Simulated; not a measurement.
## Atomic calculation, with input and output: Eu⁴⁺

System: Eu⁴⁺ (Z = 63, 59 electrons) in the configuration [Xe] 4f5 (4f5/2: 5).
Method: Dirac Kohn-Sham, PBEsol, spin-unpolarised, spherical densities, point nucleus (the in-house radial solver).

### The input
```
Z 63
configuration [Xe] 4f5
relativity Dirac
functional pbe_sol,pbe_sol
spin unpolarised
j_filling energy
nucleus point
c 137.035999084
```

Energies in input and log are in hartree, lengths in bohr.

Hardware: 1 CPU thread, shared host.

### Output
```
1s1/2   1   2.0000       -1776.93619759
2s1/2   1   2.0000        -293.28628348
2p1/2   1   2.0000        -278.34459318
2p3/2   1   4.0000        -254.54843616
3s1/2   1   2.0000         -66.10040693
3p1/2   1   2.0000         -59.64931952
3p3/2   1   4.0000         -54.80093151
3d3/2   1   4.0000         -43.63250022
3d5/2   1   6.0000         -42.57776305
4s1/2   1   2.0000         -14.67397063
4p1/2   1   2.0000         -12.17856323
4p3/2   1   4.0000         -11.09545827
4d3/2   1   4.0000          -6.98110253
4d5/2   1   6.0000          -6.78479682
4f5/2   1   5.0000          -1.94841427
4f7/2   1   0.0000          -1.92133044
5s1/2   1   2.0000          -3.27120395
5p1/2   1   2.0000          -2.54649210
5p3/2   1   4.0000          -2.37464694
Etot -10845.37273939743
Ekin 11794.269463625464
Encl -26508.89477073375
Eh 4106.835596792527
Exc -237.58302908167093
err 9.45439760371971e-09
it 14
```

### Orbitals

```tsv
orbital	occupation	energy (eV)	⟨r⟩ (bohr)	outer maximum (bohr)
1s	2	−48352.9	0.02232	0.0142
2s	2	−7980.7	0.09462	0.0807
2p1/2	2	−7574.1	0.07909	0.0611
2p3/2	4	−6926.6	0.08582	0.0668
3s	2	−1798.7	0.2493	0.229
3p1/2	2	−1623.1	0.2389	0.216
3p3/2	4	−1491.2	0.2518	0.228
3d3/2	4	−1187.3	0.2237	0.182
3d5/2	6	−1158.6	0.2277	0.185
4s	2	−399.299	0.5644	0.527
4p1/2	2	−331.396	0.5769	0.532
4p3/2	4	−301.923	0.6057	0.558
4d3/2	4	−189.965	0.6420	0.567
4d5/2	6	−184.624	0.6520	0.575
5s	2	−89.014	1.318	1.20
5p1/2	2	−69.294	1.445	1.30
5p3/2	4	−64.617	1.519	1.37
4f5/2	5	−53.019	0.8200	0.574
4f7/2	0	−52.282	0.8280	0.579
```

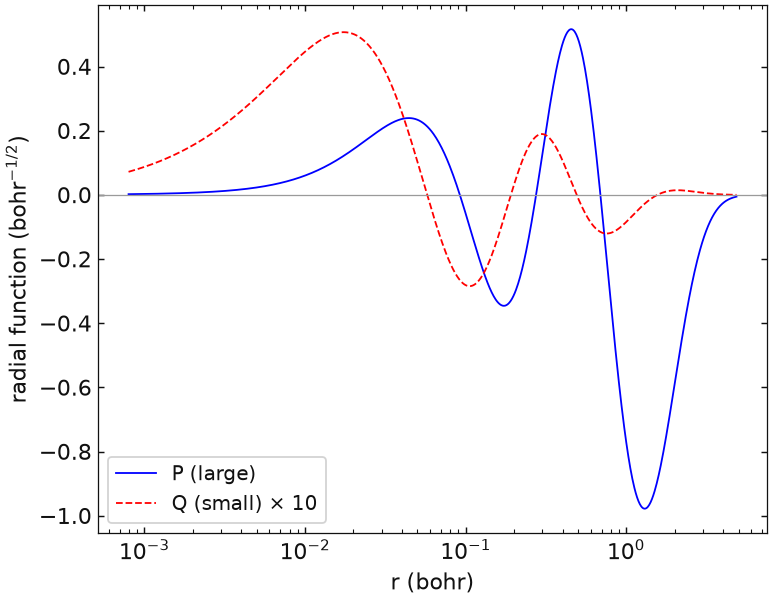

*The large and small radial components of the 5p1/2 spinor.*

The spinor has κ = 1: the large component has l = 1 and 3 radial nodes (r = 0.0919, 0.274 and 0.689 bohr), the small one has l = 0. The small component carries 0.023 % of the norm; ⟨r⟩ = 1.45 bohr and the eigenvalue is −69.3 eV.

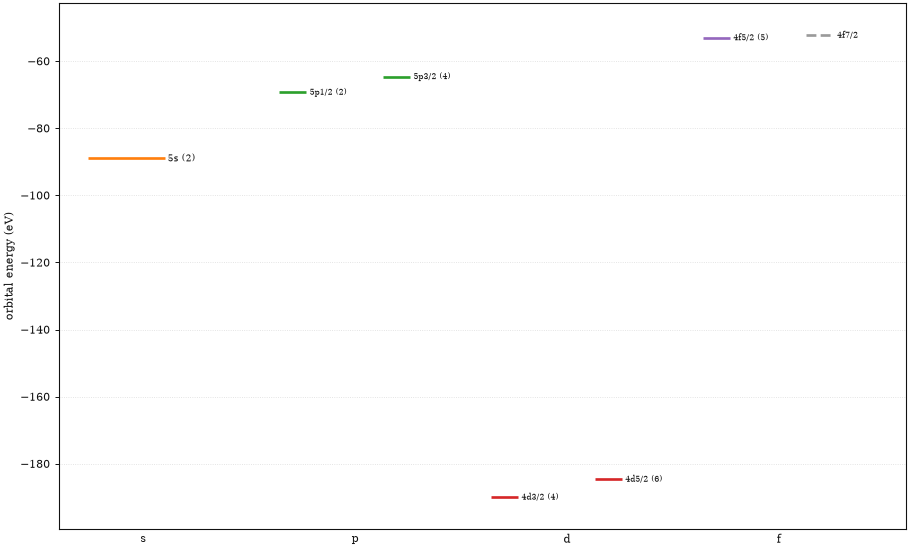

*The outer levels are drawn by angular momentum (occupations in brackets, the lower j at the left of each column, empty levels dashed).*

The highest occupied level is 4f5/2 at −53.0 eV. The highest 4 occupied levels, from the top down, are 4f5/2 (−53.0 eV), 5p3/2 (−64.6 eV), 5p1/2 (−69.3 eV), 5s (−89.0 eV). The lowest empty level drawn is 4f7/2 at −52.3 eV. Spin-orbit splittings: 4f 0.737 eV, 5p 4.68 eV, 4d 5.34 eV.

### Key numbers

```
                       quantity                value
                        outcome            converged
                   total energy  −10845.3727 hartree
                 kinetic energy   11794.2695 hartree
        electron–nucleus energy  −26508.8948 hartree
                 Hartree energy    4106.8356 hartree
    exchange–correlation energy  −237.583029 hartree
radius at density 0.001 e/bohr³            3.12 bohr
                 SCF iterations                   14
```

Timing: the run behind this took 0.17 s on one thread (processor not recorded).
